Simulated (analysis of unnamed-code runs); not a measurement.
# Levels of V_V in a monolayer of VPO₅

A V vacancy (V_V) in a single layer of VPO₅, cut from the C2/m crystal, in a cell of 56 atoms before the defect (PBE). None of the levels drawn is filled.

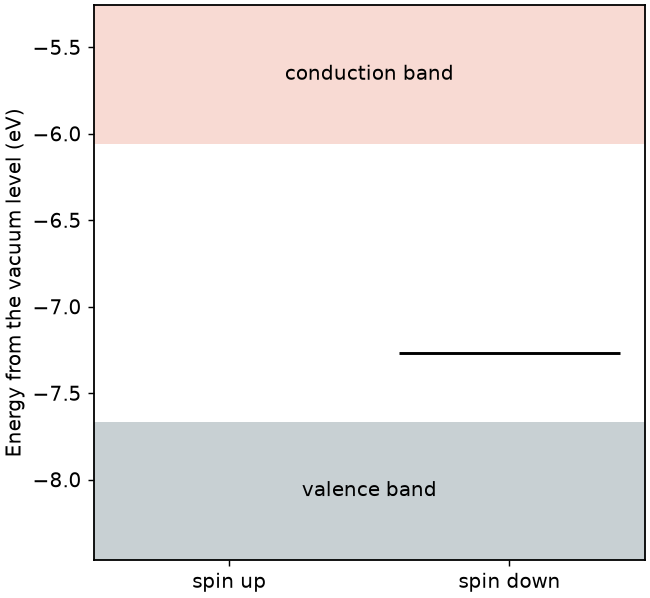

The host's gap runs from 7.66 to 6.06 eV below the vacuum, so it is 1.61 eV wide. PBE makes the gap too small as a rule. More than 0.15 eV from its edges the defect has no filled level, and one empty one, 0.39 eV (spin down) above the valence edge. The neutral defect costs 12.08 eV if V is exchanged with the pure element, which is one end of the range of conditions. Only a total moment of 1 μB was run, so a state with another moment may lie lower. Two more levels (two empty) lie closer to the band edges and are left out, since in such a cell they can't be told from the host's. The layer was cut from the bulk crystal; whether it can stand alone isn't tested. These are one-particle levels of the neutral defect at the zone centre; they show where charge could go, not at which Fermi level the charge changes.

Unless a measurement is named, the values are calculated.

Measured cost of this study's runs, whether or not they are used above (cutoff 420 eV), all on 4 threads of Arm Neoverse V2, shared host:

| run | level | formula | atoms | k-mesh | wall time |
| --- | --- | --- | --- | --- | --- |
| cell relaxation | PBE | VPO5 | 14 | 6×6×1 | 2.3 min |
| SCF | PBE | VPO5 | 56 | 1×1×1 | 10 s |
| relaxation of atoms | PBE | VPO5 | 56 | 1×1×1 | 71 s |
| SCF and bands | PBE | VPO5 | 14 | 2×2×1 | 40 s |
| relaxation of atoms | PBE, spin-polarised | V7P8O40 | 55 | 1×1×1 | 16 min |
| SCF and DOS | PBE, spin-polarised | V7P8O40 | 55 | 1×1×1 | 2.7 min |
